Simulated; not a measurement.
## ZnSe (F-43m): H_Se, q = 0

Aim: the structure, spin and electronic states of H_Se in ZnSe (F-43m) with charge 0. The model is a cell of 54 host atoms with 1 Se taken out and 1 H put in.

Main program and level: unnamed code; plane-wave PAW DFT, r2SCAN; relaxation and single points of a defect supercell.

### Step 1. Set-up

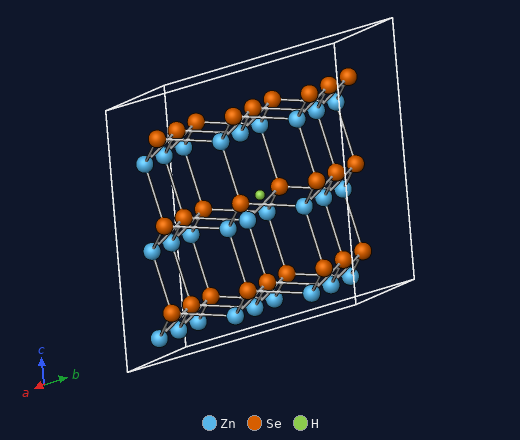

The starting structure, seen slightly off an axis (zinc blue, selenium orange, hydrogen green).

The cell holds 54 atoms: 27 Zn, 26 Se and 1 H. Its edges and angles: a = 12.017 Å, b = 12.017 Å, c = 12.017 Å, α = 60.0°, β = 60.0°, γ = 60.0°. It derives from ZnSe (space group F-43m). Nearest the centre at fractional (0.417, 0.417, 0.417): H28 at 0.00 Å, Zn45 at 2.45 Å, Zn33 at 2.45 Å, Zn29 at 2.45 Å, Zn27 at 2.45 Å, Se46 at 4.01 Å, Se34 at 4.01 Å, Se30 at 4.01 Å.

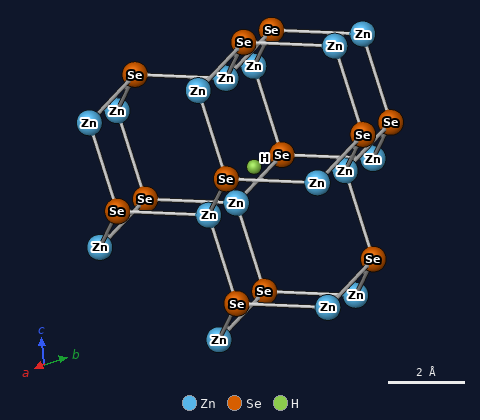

The atoms within 5 Å of the centre.

Coordinates:

```xyz
54
Lattice="0.0000 8.4973 8.4973 8.4973 0.0000 8.4973 8.4973 8.4973 0.0000" Properties=species:S:1:pos:R:3 pbc="T T T"
Zn    0.0000    0.0000    0.0000
Se    1.4162    1.4162    1.4162
Zn    2.8324    2.8324    0.0000
Se    4.2487    4.2487    1.4162
Zn    5.6649    5.6649    0.0000
Se    7.0811    7.0811    1.4162
Zn    2.8324    0.0000    2.8324
Se    4.2487    1.4162    4.2487
Zn    5.6649    2.8324    2.8324
Se    7.0811    4.2487    4.2487
Zn    8.4973    5.6649    2.8324
Se    9.9135    7.0811    4.2487
Zn    5.6649    0.0000    5.6649
Se    7.0811    1.4162    7.0811
Zn    8.4973    2.8324    5.6649
Se    9.9135    4.2487    7.0811
Zn   11.3298    5.6649    5.6649
Se   12.7460    7.0811    7.0811
Zn    0.0000    2.8324    2.8324
Se    1.4162    4.2487    4.2487
Zn    2.8324    5.6649    2.8324
Se    4.2487    7.0811    4.2487
Zn    5.6649    8.4973    2.8324
Se    7.0811    9.9135    4.2487
Zn    2.8324    2.8324    5.6649
Se    4.2487    4.2487    7.0811
Zn    5.6649    5.6649    5.6649
H     7.0811    7.0811    7.0811
Zn    8.4973    8.4973    5.6649
Se    9.9135    9.9135    7.0811
Zn    5.6649    2.8324    8.4973
Se    7.0811    4.2487    9.9135
Zn    8.4973    5.6649    8.4973
Se    9.9135    7.0811    9.9135
Zn   11.3298    8.4973    8.4973
Se   12.7460    9.9135    9.9135
Zn    0.0000    5.6649    5.6649
Se    1.4162    7.0811    7.0811
Zn    2.8324    8.4973    5.6649
Se    4.2487    9.9135    7.0811
Zn    5.6649   11.3298    5.6649
Se    7.0811   12.7460    7.0811
Zn    2.8324    5.6649    8.4973
Se    4.2487    7.0811    9.9135
Zn    5.6649    8.4973    8.4973
Se    7.0811    9.9135    9.9135
Zn    8.4973   11.3298    8.4973
Se    9.9135   12.7460    9.9135
Zn    5.6649    5.6649   11.3298
Se    7.0811    7.0811   12.7460
Zn    8.4973    8.4973   11.3298
Se    9.9135    9.9135   12.7460
Zn   11.3298   11.3298   11.3298
Se   12.7460   12.7460   12.7460
```

Known beforehand: the electronic dielectric constant, 7.48, and the static one, 10.54, computed on the host (DFPT, PBEsol, on the r2SCAN cell), and a cell off the functional's own equilibrium shifts the ionic part.

The cell's shortest repeat is 12.0 Å.

The total moment is held at 1 μB.

### Step 2. Relaxing the atoms, r2SCAN

Random displacements of about 0.05 Å break the site symmetry at the start, so that the relaxation can reach a distorted minimum if there is one. Forces are taken at one point at (¼, ¼, ¼). The electron count is odd, so at least one spin is unpaired; this run locks the moment at 1 μB.

q0_M1.relax/input.yaml reads:

```yaml
crystal:
  lattice:
    - [0.0, 2.8324425, 2.8324425]
    - [2.8324425, 0.0, 2.8324425]
    - [2.8324425, 2.8324425, 0.0]
  atoms:
    - { symbol: Zn, position: [0.0, 0.0, 0.0] }
    - { symbol: Se, position: [0.25, 0.25, 0.25] }
  supercell: [3, 3, 3]
  defects: [{ substitution: { at: 27, symbol: H } }]
basis:
  ecutwfc: 500
  xc_grid: 2
hamiltonian:
  xc: r2scan
  pseudopotentials: { kind: paw, paw: { folder: soft_1 } }
kpoints:
  mp_grid: { grid: [1, 1, 1], shift: [0.25, 0.25, 0.25] }
magnetization:
  spin_polarized: true
  initial_magnetization: 1
  spin_locking: { lock_magnetization: hard }
scf:
  occupations: { method: fixed }
  max_iter: 60
output:
  forces: true
  charged_corrections: { epsilon: 7.48, static_epsilon: 10.54 }
relax:
  f_tol: 0.02
  max_steps: 80
  random_displacement: { amplitude: 0.05, seed: 4156 }
checkpoint:
  write: "../q0_M1.relax.run"
  compress: false
  write_wavefunctions: true
  write_every: 100000
```

Run with:

```
$ dft run input.yaml --threads 32 --pin off --max-ram 56524MiB --backend cuda --events-out ev --progress --plain --runs-dir out --max-vram 78GiB
```

The log of the run:

```text
[... repeated set-up lines and file paths are left out, and long positions are rounded to six places ...]
Warning: This run holds its total moment fixed (magnetization.spin_locking.lock_magnetization: hard) and mixes its density by anderson or broyden (scf.mixing.algorithm, typed or taken by auto). Slabs  [...]
Engine: dft, aarch64-unknown-linux-gnu
[...]
Pseudopotential: Zn, paw, valence charge 12, recommended cutoff 500 eV (meta_gga), soft_1/Zn.paw
Pseudopotential: Se, paw, valence charge 16, recommended cutoff 500 eV (meta_gga), soft_1/Se.paw
Pseudopotential: H, paw, valence charge 1, recommended cutoff 500 eV (meta_gga), soft_1/H.paw
Functional definition: r2SCAN
[...]
Crystal: 54 atoms, lattice volume = 1227.092 Å³
Basis set: ecut = 500 eV, 30923 PW (Γ), exchange–correlation on 180×180×180 points (8 copies of the dense FFT grid, shifted against one another)
[...]
SCF 1 converged in 14 iterations: F = -232278.439367 eV  dr2 = 1.07e-6
[...]
relax step   1: F+E_penalty+E_count = -232278.43936701 eV  Δ(F+E_penalty+E_count) = +0.000e0 eV  max|allowed force component| = 6.694e-1 eV/Å  Δτ_max = 0.0000 Å  (14 SCF iters, dr2 threshold 1.00e-5 e [...]
[... the SCF cycles and remarks between the steps are left out from here to the last step ...]
relax step   9: F+E_penalty+E_count = -232279.69113110 eV  Δ(F+E_penalty+E_count) = -8.006e-3 eV  max|allowed force component| = 7.544e-2 eV/Å  Δτ_max = 0.0607 Å  (9 SCF iters, dr2 threshold 8.16e-7 e [...]
relax step  10: F+E_penalty+E_count = -232279.69539102 eV  Δ(F+E_penalty+E_count) = -4.260e-3 eV  max|allowed force component| = 3.078e-2 eV/Å  Δτ_max = 0.0516 Å  (9 SCF iters, dr2 threshold 1.09e-6 e [...]
[...]
relax step  11: F+E_penalty+E_count = -232279.69645517 eV  Δ(F+E_penalty+E_count) = -1.064e-3 eV  max|allowed force component| = 1.614e-2 eV/Å  Δτ_max = 0.0279 Å  (9 SCF iters, accepted)
[...]
SCF converged after 2 iterations
[...]
--- Relaxed structure (11 steps of the walk, 11 accepted, 0 SCFs on fresh bases) ---
[...]
```

Wall time 19 s (1 × NVIDIA GB200 with 32 threads of Arm Neoverse V2, shared host); peak memory 3.1 GiB; 61 s of CPU time.

The steps of the relaxation:

| step | energy less that of the first step (eV) | largest force component (eV/Å) |
| --- | --- | --- |
| 1 | 0.0000 | 0.6694 |
| 2 | -0.5565 | 0.2563 |
| 3 | -0.7350 | 0.3470 |
| 4 | -0.8991 | 0.4703 |
| 5 | -1.0687 | 0.3548 |
| 6 | -1.1570 | 0.3344 |
| 7 | -1.2142 | 0.1487 |
| 8 | -1.2438 | 0.0652 |
| 9 | -1.2518 | 0.0754 |
| 10 | -1.2560 | 0.0308 |
| 11 | -1.2571 | 0.0161 |

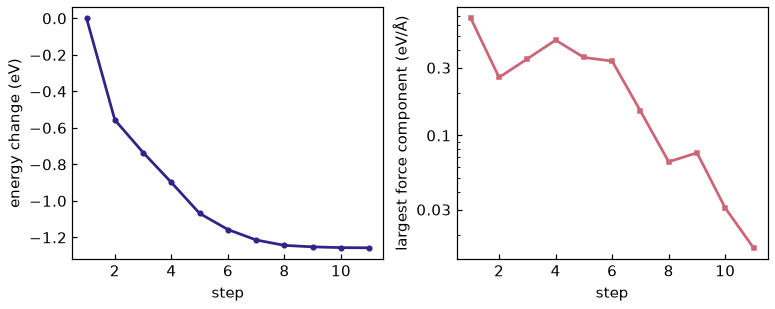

Energy and largest force along the relaxation.

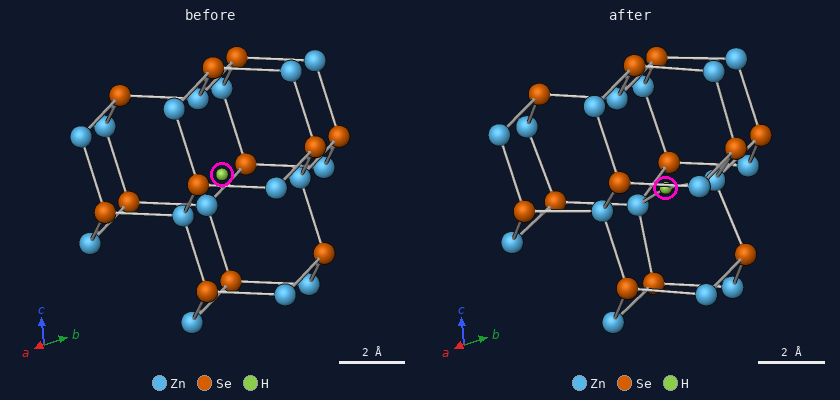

Before and after: the atoms that start within 5 Å of the centre. H28, which moves most, is ringed if it is among them.

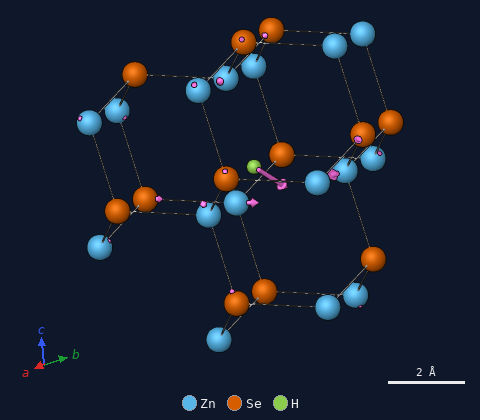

Displacements in the relaxation from the typed sites near the centre, exaggerated, the mean shift taken out; the longest in the cell stands for 1.08 Å.

The atoms that moved most (Å, from the sites as typed, ahead of the random displacement, the mean shift of all atoms taken out):

| atom | dx | dy | dz | length |
| --- | --- | --- | --- | --- |
| H28 | -0.067 | -1.073 | -0.061 | 1.077 |
| Zn33 | -0.258 | -0.022 | -0.261 | 0.368 |
| Zn27 | 0.186 | -0.137 | 0.187 | 0.297 |
| Se34 | -0.125 | -0.089 | -0.126 | 0.199 |
| Zn29 | -0.048 | 0.140 | 0.109 | 0.184 |
| Zn45 | 0.089 | 0.153 | -0.034 | 0.180 |
| Se22 | 0.111 | -0.086 | 0.111 | 0.179 |
| Se12 | -0.066 | 0.085 | 0.072 | 0.129 |

The largest force component ends at 0.0161 eV/Å, within the tolerance of 0.02 eV/Å. The energy fell by 1.26 eV, counted from the randomly displaced start.

Neighbours of H28 at the end:

| atom | distance (Å) |
| --- | --- |
| Zn27 | 1.717 |
| Zn33 | 1.764 |
| Zn29 | 3.245 |
| Zn45 | 3.264 |
| Se26 | 3.313 |
| Se10 | 3.317 |
| Se32 | 3.363 |
| Se16 | 3.368 |

### Step 3. Single point

Defect states can disperse in a cell of this size, so the energy is taken again at a 2×2×2 shifted mesh, on the relaxed structure. This run also reports how far each state near the gap is spread, and the spin density at the nuclei.

The sampling is now a 2×2×2 shifted mesh.

q0_M1.point/input.yaml reads:

```yaml
crystal:
  checkpoint: "../q0_M1.relax.run"
  host: checkpoint
basis:
  ecutwfc: 500
  xc_grid: 2
hamiltonian:
  xc: r2scan
  pseudopotentials: { kind: paw, paw: { folder: soft_1 } }
kpoints:
  mp_grid: { grid: [2, 2, 2], shift: [0.5, 0.5, 0.5] }
magnetization:
  spin_polarized: true
  initial_magnetization: 1
  spin_locking: { lock_magnetization: hard }
scf:
  occupations: { method: fermi_dirac, width: 0.01 }
  max_iter: 60
output:
  forces: true
  eigenvalues: true
  charged_corrections:
    epsilon: 7.48
    static_epsilon: 10.54
    defect_position: [0.416667, 0.416667, 0.416667]
  eigenstates: { localisation: true }
  populations: true
  efg: {}
checkpoint:
  read: "../q0_M1.relax.run"
  write: "../q0_M1.point.run"
  compress: false
  write_wavefunctions: false
  write_every: 100000
```

The log of the run:

```text
[...]
crystal.checkpoint: the structure is that of <dir>, a `relax` run, at its step 11: its result, under r2scan at a charge of 0 e; 54 atoms read, 0 with a starting moment; crystal.structure_sha256 for th [...]
[...]
Crystal: 54 atoms, lattice volume = 1227.092 Å³
Basis set: ecut = 500 eV, 30923 PW (Γ), exchange–correlation on 180×180×180 points (8 copies of the dense FFT grid, shifted against one another)
Bands: 446, of which v1, the nominal top of the filled ones, is band 371 counted from 1 (370 counted from 0)
[...]
k-points: 4 of 8 (time reversal used)
[...]
SCF iter   1: F=—  HF=-232282.391020 eV  |F-HF|=—  |Δ(HF+E_count)|=         —  Δρ=1.11e-3 (↑1.11e-3 ↓1.01e-3)  dr2=8.02e-2  dr2_τ=3.47e-4  dr2_m=1.16e-3  M=1.000 μB ∫|m|=1.103 μB  β_m=1.20  ethr=1.03e [...]
[...]
SCF 1 converged in 13 iterations: F = -232282.384132 eV  dr2 = 1.61e-8
[...]
SCF converged after 13 iterations
[...]
--- Löwdin populations: 54 sites ---
[...]
spilling = 0.006904 (of n_electrons = 741.000000)
[...]
```

Run time: 13 s. Hardware: 1 × NVIDIA GB200 with 32 threads; peak memory 3.6 GiB; 2.9 min of CPU time.

Under r2SCAN at a 2×2×2 shifted mesh the largest force component on this structure is 0.17 eV/Å, so it isn't at rest in these settings.

From eigenstates.tsv, first k-point; energies on the run's zero. The participation number counts the atoms that a state is spread over, of 54; bands count from 0.

| spin | band | energy (eV) | occupation | participation | largest share on | share |
| --- | --- | --- | --- | --- | --- | --- |
| down | 364 | 5.340 | 1.00 | 36.6 | Se12 | 0.04 |
| down | 365 | 5.357 | 1.00 | 44.0 | Se14 | 0.04 |
| down | 366 | 5.500 | 1.00 | 37.1 | Se2 | 0.05 |
| down | 367 | 5.513 | 1.00 | 37.8 | Se12 | 0.04 |
| down | 368 | 5.883 | 1.00 | 35.9 | Se18 | 0.04 |
| down | 369 | 5.897 | 1.00 | 37.2 | Se14 | 0.04 |
| down | 370 | 8.038 | 0.00 | 19.3 | Zn29 | 0.12 |
| down | 371 | 8.704 | 0.00 | 43.7 | Zn29 | 0.05 |
| down | 372 | 8.983 | 0.00 | 20.1 | Zn33 | 0.11 |
| down | 373 | 9.206 | 0.00 | 45.8 | Zn21 | 0.04 |
| down | 374 | 9.450 | 0.00 | 19.1 | Zn45 | 0.14 |
| up | 365 | 5.345 | 1.00 | 42.8 | Se14 | 0.04 |
| up | 366 | 5.492 | 1.00 | 37.1 | Se54 | 0.05 |
| up | 367 | 5.503 | 1.00 | 37.5 | Se12 | 0.04 |
| up | 368 | 5.875 | 1.00 | 35.5 | Se18 | 0.04 |
| up | 369 | 5.883 | 1.00 | 36.5 | Se14 | 0.04 |
| up | 370 | 7.420 | 1.00 | 10.0 | Zn29 | 0.20 |
| up | 371 | 8.554 | 0.00 | 48.5 | Zn27 | 0.04 |
| up | 372 | 8.901 | 0.00 | 19.9 | Zn33 | 0.13 |
| up | 373 | 9.113 | 0.00 | 9.4 | Zn45 | 0.22 |
| up | 374 | 9.194 | 0.00 | 47.0 | Zn21 | 0.04 |
| up | 375 | 9.490 | 0.00 | 43.2 | Zn33 | 0.04 |

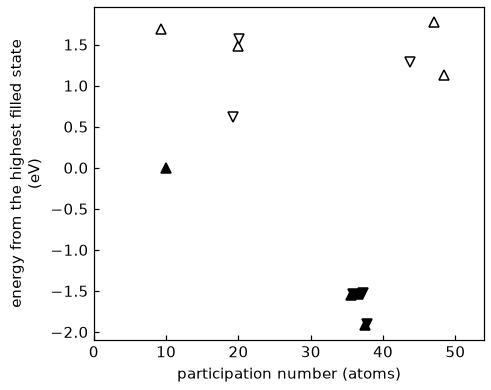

States next to the filling edge at the first k-point: energy against spread. Filled marks are occupied, open marks empty; triangles up and down are the spins.

Under r2SCAN at the first k-point of a 2×2×2 shifted mesh, the highest filled state is spin up, spread over 10 of 54 atoms, and the lowest empty one, 0.62 eV above it, is spin down, spread over 19 of 54 atoms.

The largest moments in the atoms' spheres: Zn29 0.07, Zn45 0.06, H28 0.03, Se30 0.03, Se46 0.02, Se24 0.02 μB.

Contact couplings A = (2/3) μ0 ge μB gN μN ρs / (2S h), for each element's most abundant magnetic isotope:

| atom | isotope | distance from the centre (Å) | contact spin density (e/Å³) | A (MHz) |
| --- | --- | --- | --- | --- |
| Zn29 | 67Zn | 2.45 | 7.18 | 298.0 |
| Zn45 | 67Zn | 2.48 | 6.22 | 258.1 |
| Se30 | 77Se | 4.07 | 1.22 | 155.1 |
| Se46 | 77Se | 4.07 | 1.13 | 144.0 |
| Se24 | 77Se | 4.03 | 1.13 | 143.3 |
| Se40 | 77Se | 4.04 | 1.04 | 132.4 |
| Se12 | 77Se | 3.91 | 0.607 | 77.1 |
| H28 | 1H | 1.08 | 0.107 | 71.0 |
| Se44 | 77Se | 3.91 | 0.551 | 69.9 |
| Se26 | 77Se | 4.05 | 0.521 | 66.2 |

From the caveats of place-levels on the r2SCAN run of this state at a 2×2×2 shifted mesh, each cut to its opening words:

- charge 0 (1 μB): flagged: stability check not made

### Step 4. Results

| Quantity | Value |
| --- | --- |
| charge | 0 |
| total moment | 1.00 μB, locked in the input |
| energy gained in the first finished relaxation of this state as set up | 1.26 eV, from the randomly displaced start |
| largest displacement from the ideal sites | 1.08 Å |
| neighbours of H28 | Zn 1.72, Zn 1.76, Zn 3.24, Zn 3.26, Se 3.31, Se 3.32, Se 3.36, Se 3.37 Å |
| move of H28 off its site | 1.08 Å |
| highest filled state at the first k-point | spin up, spread over 10 of 54 atoms |
| lowest empty state at the first k-point | 0.62 eV above it, spin down, spread over 19 of 54 atoms |

What this shows: At charge 0 the cell relaxes by 1.26 eV from its start (a figure that depends in part on that start) in its first finished relaxation; after the last one (r2SCAN) atoms stand up to 1.08 Å from the ideal sites; at the first k-point the highest filled state is spread over 10 of 54 atoms and the lowest empty one lies 0.62 eV above it. place-levels (r2SCAN) holds charge 0 at 1 μB, and puts (+1/0) at 2.13 eV (no change of the lowest state) and (0/−1) at 1.13 eV (no change of the lowest state) above the valence top, with a gap of 1.86 eV. The energy fell by 1.257 eV from the randomly displaced start; against the sites as typed, H28 ends farthest off, by 1.08 Å, once the mean shift is taken out. H28 ends 1.08 Å from where it was put, so the defect's name tells the start alone. Limits: r2SCAN makes the gap too small and tends to spread out bound carriers; force components of up to 0.17 eV/Å remain in a run at the final settings.

[Logs are printed without paths, hosts, clocks, repeated set-up lines and the standing remarks that a program may print on its own settings, such as how far it seeks lower states.]

[Hosts, paths, dates, database ids (printed as entryN), source tags and the programs' standing remarks are cut or masked in the printed files.]

[A defect's name tells the site on which it was built; relaxed atoms can leave that site.]

[For some hosts the program warned that the k-mesh of the response run may be too coarse for force constants and the static dielectric constant; such warnings are not shown here.]
